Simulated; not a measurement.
# CoO: which magnetic order is lowest, part 2 of 2

Does CoO prefer parallel or opposed moments?

Plane-wave spin-polarised DFT; first run at r²SCAN with U = 2.27 eV on Co d; each input names its own settings.

So far, largest site moment (μB): step 2 (order 1, typed as ferro +) 2.64; step 3 (order 2, typed as antiferro q=(0,0,1/2) +−) 2.59.

## Step 4: Start 3: antiferro q=(1/2,1/2,1/2) +−

Level of this step: r²SCAN with U = 2.27 eV on Co d; plane-wave spin-polarised DFT, collinear, default PAW files, self-consistent single point.

The density is converged from the given moments; the state reached depends on that start.

The shells start from the occupation matrices of the lowest run so far, in the hope that the orders share one orbital state.

This order needs a doubled cell of 4 atoms.

This run holds the same structure in another cell (a 2.996 → 5.992 Å, b 2.996 → 5.180 Å, c 5.992 → 5.180 Å, α 60.3 → 33.8°, β 60.3 → 30.2°, γ 60.3 → 30.2°).

File input.yaml:

```yaml
crystal:
  lattice:
    - [3.010939089, 1.7383664936, 4.8798538124]
    - [0.0, 1.7383664936, 4.8798538124]
    - [1.5054695445, -0.8691832468, 4.8798538124]
  atoms:
    - { symbol: Co, position: [0.0, 0.0, 0.0], spin: 3.0 }
    - { symbol: Co, position: [0.5, 0.0, 0.0], spin: -3.0 }
    - { symbol: O, position: [0.75, 0.5, 0.5] }
    - { symbol: O, position: [0.25, 0.5, 0.5] }
magnetization:
  spin_polarized: true
kpoints:
  mp_grid: { grid: [6, 12, 12] }
hamiltonian:
  xc: r2scan
  hubbard:
    occupation_matrices:
      a0_more:
        matrix:
          - [0.998, 0.0, 0.0001, 0.0001, 0.0]
          - [0.0, 0.9942, 0.0, 0.0, -0.002]
          - [0.0001, 0.0, 0.9946, -0.0021, 0.0]
          - [0.0001, 0.0, -0.0021, 0.9961, 0.0]
          - [0.0, -0.002, 0.0, 0.0, 0.9966]
      a0_less:
        matrix:
          - [0.0461, 0.0, -0.014, 0.0136, 0.0]
          - [0.0, 0.6046, 0.0, 0.0, -0.4283]
          - [-0.014, 0.0, 0.6001, -0.4289, 0.0]
          - [0.0136, 0.0, -0.4289, 0.5233, 0.0]
          - [0.0, -0.4283, 0.0, 0.0, 0.5211]
    sites:
      - { site: 0, l: d, u_eff: 2.27, starting_ns: [{ spin: up, occupation_matrix: a0_more }, { spin: down, occupation_matrix: a0_less }] }
      - { site: 1, l: d, u_eff: 2.27, starting_ns: [{ spin: up, occupation_matrix: a0_less }, { spin: down, occupation_matrix: a0_more }] }
scf:
  occupations: { method: fermi_dirac, width: 0.1 }
  lower_state_search: "off"
checkpoint:
  write: ground.run
  compress: false
  write_wavefunctions: false
  write_every: 100000
```

Started as:

```sh
dft run input.yaml --threads 2 --pin off --max-ram 5120MiB --backend cpu --events-out ev --progress --plain --runs-dir out
```

Numbers of over 12 decimals in the logs are rounded to 6 here.

Log:

```text
Warning: crystal.symmetry: narrowed to the stabiliser of the occupation matrices — unitary ops 12 → 4, anti-unitary 12 → 4; lowered by the specified shells (site 0, l: d), (site 1, l: d); largest admitted image defect 4.4e-16, smallest excluded 2.1e-2 — at a splitting's scale: the group the occupation matrices' own texture admits
[...]
Free energy (F): -11398.565641 eV
[...]
Internal energy: -11398.565641 eV  (E = F + TS)
E sigma→0 (E₀):  -11398.565641 eV
Entropy (-TS):   -0.000001 eV (-0.000 meV/atom)
Fermi energy:    14.320791 eV
[...]
--- Specified on-site occupations, and those of the state reported ---
  electrons in the specified blocks: 14.5494 specified, 14.5573 found
[...]
Occupation matrices written to <dir>
[key lines of the parts left out:]
SCF converged after 19 iterations
Magnetization: 0.0000 μB (23.0000 up, 23.0000 down)
```

Wall time 38 s (2 threads of Arm Neoverse V1, shared host); peak memory 0.85 GiB; 73 s of CPU time.

Site moment by atom:

| atom | site moment (μB) |
| --- | --- |
| Co1 | 2.58 |
| Co2 | -2.58 |
| O3 | 0.00 |
| O4 | 0.00 |

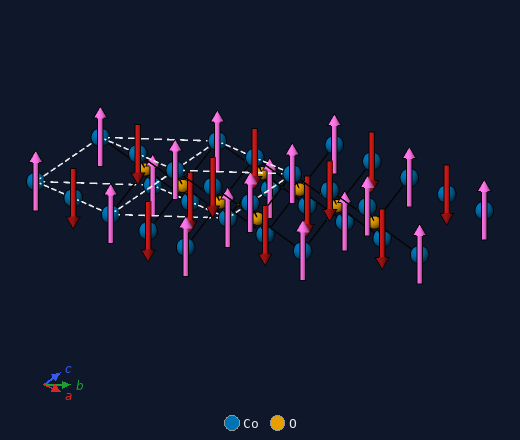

Site moment as arrows, the longest 2.58 μB. Up and down stand for the sign. Arrows give size and sign along the axis of quantisation, drawn up and down the page. The two directions have two colours. Bonds to atoms that aren't drawn are left out. 2×2×1 cells are drawn. Some periodic images of atoms are drawn too.

The run ends antiferromagnetic, with moments up to 2.58 μB, 36.8 meV an atom below the first run in free energy.

## Step 5: Run 4 (antiferro q=(0,1/2,1/2) +−)

The density is converged from the given moments; the state reached depends on that start.

The shells start from the occupation matrices of the lowest run so far, in the hope that the orders share one orbital state.

This order needs a doubled cell of 4 atoms.

This run holds the same structure in another cell (a 5.992 → 2.996 Å, b 5.180 → 5.992 Å, α 33.8 → 30.2°, β 30.2 → 55.1°, γ 30.2 → 60.3°).

File input.yaml:

```yaml
crystal:
  lattice:
    - [1.5054695445, 0.8691832468, 2.4399269062]
    - [-3.010939089, 1.7383664936, 4.8798538124]
    - [-1.5054695445, -0.8691832468, 4.8798538124]
  atoms:
    - { symbol: Co, position: [0.0, 0.0, 0.0], spin: 3.0 }
    - { symbol: Co, position: [0.0, 0.5, 0.0], spin: -3.0 }
    - { symbol: O, position: [0.5, 0.0, 0.5] }
    - { symbol: O, position: [0.5, 0.5, 0.5] }
magnetization:
  spin_polarized: true
kpoints:
  mp_grid: { grid: [12, 6, 12] }
hamiltonian:
  xc: r2scan
  hubbard:
    occupation_matrices:
      a0_more:
        matrix:
          - [0.998, 0.0, 0.0, 0.0, 0.0]
          - [0.0, 0.9949, 0.0, 0.0, -0.0022]
          - [0.0, 0.0, 0.9949, -0.0022, 0.0]
          - [0.0, 0.0, -0.0022, 0.9959, 0.0]
          - [0.0, -0.0022, 0.0, 0.0, 0.9959]
      a0_less:
        matrix:
          - [0.0488, 0.0, -0.0006, 0.0006, 0.0]
          - [0.0, 0.6052, 0.0, 0.0, -0.4285]
          - [-0.0006, 0.0, 0.6045, -0.4285, 0.0]
          - [0.0006, 0.0, -0.4285, 0.5202, 0.0]
          - [0.0, -0.4285, 0.0, 0.0, 0.5194]
    sites:
      - { site: 0, l: d, u_eff: 2.27, starting_ns: [{ spin: up, occupation_matrix: a0_more }, { spin: down, occupation_matrix: a0_less }] }
      - { site: 1, l: d, u_eff: 2.27, starting_ns: [{ spin: up, occupation_matrix: a0_less }, { spin: down, occupation_matrix: a0_more }] }
scf:
  occupations: { method: fermi_dirac, width: 0.1 }
  lower_state_search: "off"
checkpoint:
  write: ground.run
  compress: false
  write_wavefunctions: false
  write_every: 100000
```

Log:

```text
[...]
Crystal: 4 atoms, lattice volume = 38.313 Å³
Basis set: ecut = 500 eV, 999 PW (Γ), FFT grids on a1, a2−a3, −a1+a3, exchange–correlation on 96×96×128 points (64 copies of the dense FFT grid, shifted against one another)
Bands: 32, of which v1, the nominal top of the filled ones, is band 23 counted from 1 (22 counted from 0)
Symmetry: 2 space group operations
[...]
Free energy (F): -11398.369454 eV
[...]
Internal energy: -11398.369445 eV  (E = F + TS)
E sigma→0 (E₀):  -11398.369449 eV
Entropy (-TS):   -0.000009 eV (-0.002 meV/atom)
Fermi energy:    14.506030 eV
[...]
--- Specified on-site occupations, and those of the state reported ---
  electrons in the specified blocks: 14.5554 specified, 14.4995 found
[...]
Occupation matrices written to <dir>
[key lines of the parts left out:]
SCF converged after 18 iterations
Magnetization: 0.0000 μB (23.0000 up, 23.0000 down)
```

It took 66 s on 2 threads; peak memory 1.2 GiB.

The run ends antiferromagnetic, with moments up to 2.63 μB, 12.2 meV an atom above the first run in free energy.

## Step 6: Order 5, typed as antiferro q=(0,0,1/2) +−

The same order again, its shells started from the orbital state of the lowest run.

input.yaml, the sections that differ from step 5:

```yaml
crystal:
  lattice:
    - [1.5054695445, 0.8691832468, 2.4399269062]
    - [-1.5054695445, 0.8691832468, 2.4399269062]
    - [0.0, -3.4767329872, 4.8798538124]
  atoms:
    - { symbol: Co, position: [0.0, 0.0, 0.0], spin: 3.0 }
    - { symbol: Co, position: [0.0, 0.0, 0.5], spin: -3.0 }
    - { symbol: O, position: [0.5, 0.5, 0.25] }
    - { symbol: O, position: [0.5, 0.5, 0.75] }
kpoints:
  mp_grid: { grid: [12, 12, 6] }
# magnetization, hamiltonian, scf, checkpoint: as in step 5
```

Log:

```text
[...]
Crystal: 4 atoms, lattice volume = 38.313 Å³
Basis set: ecut = 500 eV, 1007 PW (Γ), exchange–correlation on 96×96×180 points (64 copies of the dense FFT grid, shifted against one another)
Bands: 32, of which v1, the nominal top of the filled ones, is band 23 counted from 1 (22 counted from 0)
Symmetry: 4 space group operations
[...]
k-points: 242 of 864
[...]
Free energy (F): -11398.545644 eV
[...]
Internal energy: -11398.545644 eV  (E = F + TS)
E sigma→0 (E₀):  -11398.545644 eV
Entropy (-TS):   -0.000000 eV (-0.000 meV/atom)
Fermi energy:    14.272121 eV
[...]
--- Specified on-site occupations, and those of the state reported ---
  electrons in the specified blocks: 14.5554 specified, 14.5523 found
[...]
Occupation matrices written to <dir>
[key lines of the parts left out:]
SCF converged after 20 iterations
Magnetization: -0.0000 μB (23.0000 up, 23.0000 down)
```

Run time: 72 s. Hardware: 2 threads; peak memory 0.93 GiB.

The run ends antiferromagnetic, with moments up to 2.59 μB, 31.8 meV an atom below the first run in free energy.

It ends on the same state as the earlier run of this order.

## Step 7: Run 6 (ferro +)

The same order again, its shells started from the orbital state of the lowest run.

input.yaml, as its differences from that of step 6:

```diff
@@ -4,8 +4,6 @@
     - [-1.5054695445, 0.8691832468, 2.4399269062]
-    - [0.0, -3.4767329872, 4.8798538124]
+    - [0.0, -1.7383664936, 2.4399269062]
   atoms:
     - { symbol: Co, position: [0.0, 0.0, 0.0], spin: 3.0 }
-    - { symbol: Co, position: [0.0, 0.0, 0.5], spin: -3.0 }
-    - { symbol: O, position: [0.5, 0.5, 0.25] }
-    - { symbol: O, position: [0.5, 0.5, 0.75] }
+    - { symbol: O, position: [0.5, 0.5, 0.5] }
 magnetization:
@@ -13,3 +11,3 @@
 kpoints:
-  mp_grid: { grid: [12, 12, 6] }
+  mp_grid: { grid: [12, 12, 12] }
 hamiltonian:
@@ -34,3 +32,2 @@
       - { site: 0, l: d, u_eff: 2.27, starting_ns: [{ spin: up, occupation_matrix: a0_more }, { spin: down, occupation_matrix: a0_less }] }
-      - { site: 1, l: d, u_eff: 2.27, starting_ns: [{ spin: up, occupation_matrix: a0_less }, { spin: down, occupation_matrix: a0_more }] }
 scf:
```

Log:

```text
[...]
Crystal: 2 atoms, lattice volume = 19.156 Å³
Basis set: ecut = 500 eV, 531 PW (Γ), exchange–correlation on 96×96×96 points (64 copies of the dense FFT grid, shifted against one another)
Bands: 17, of which v1, the nominal top of the filled ones, is band 12 counted from 1 (11 counted from 0)
Symmetry: 4 space group operations
k-points: 476 of 1728
[...]
Free energy (F): -5699.209200 eV
[...]
Internal energy: -5699.209196 eV  (E = F + TS)
E sigma→0 (E₀):  -5699.209198 eV
Entropy (-TS):   -0.000004 eV (-0.002 meV/atom)
Fermi energy:    14.349437 eV
[...]
--- Specified on-site occupations, and those of the state reported ---
  electrons in the specified blocks: 7.2777 specified, 7.2561 found
[...]
Occupation matrices written to <dir>
[key lines of the parts left out:]
SCF converged after 14 iterations
Magnetization: 3.0000 μB (13.0000 up, 10.0000 down)
```

Run time: 32 s. Hardware: 2 threads; peak memory 0.64 GiB.

The run ends ferromagnetic, with moments up to 2.64 μB.

It ends on the same state as the earlier run of this order.

## Step 8: Ranking

Lowest of the starts tried; no proof of the ground state. Ranking, by row:

| typed order | final state | order kept | energy over the lowest (meV an atom) | energy (meV a magnetic atom) | largest moment (μB) | net moment (μB a cell) | atoms |
| --- | --- | --- | --- | --- | --- | --- | --- |
| antiferro q=(1/2,1/2,1/2) +- | antiferromagnetic | yes | 0 | 0 | 2.584 | 0 | 4 |
| antiferro q=(0,0,1/2) +- | antiferromagnetic | yes | 4.999 | 9.998 | 2.587 | 0 | 4 |
| ferro + | ferromagnetic | yes | 36.81 | 73.62 | 2.637 | 3 | 2 |
| antiferro q=(0,1/2,1/2) +- | antiferromagnetic | yes | 49.05 | 98.09 | 2.634 | 0 | 4 |

## Step 9: Results

| Quantity | Value |
| --- | --- |
| lowest state found | antiferromagnetic (typed antiferro q=(1/2,1/2,1/2) +−) |
| largest site moment in that state | 2.58 μB |
| net moment a cell in that state | 0 μB |
| next state | antiferromagnetic, 10.00 meV a magnetic atom higher |

Of the runs that finished, the antiferromagnetic state from the start «antiferro q=(1/2,1/2,1/2) +−» lies lowest, with moments up to 2.58 μB, 10.0 meV a magnetic atom below the next, another antiferromagnetic state. The moments on Co change by no more than 3 % between the orders, so they keep their size.

**Limits.** Only 4 distinct collinear end states were compared; further patterns, canted and longer-period orders are not in the ranking. The cell is a computed entry of a database, at its computed volume; whether it is the phase that this substance takes at low temperature was not checked, so the results belong to this structure alone. The program's own search for lower states was off in the run that this rests on.

[Logs and program files are shortened in this print: banners, set-up blocks, solver, clock and traceback lines can be left out without a mark of their own.]

[Logs are printed without paths, hosts, clocks, repeated set-up lines and the standing remarks that a program may print on its own settings, such as how far it seeks lower states.]

[Hosts, paths, dates, database ids (printed as entryN), source tags and the programs' standing remarks are cut or masked in the printed files.]

[Where a cell is said to come from a database of computed structures, the database is the Materials Project.]
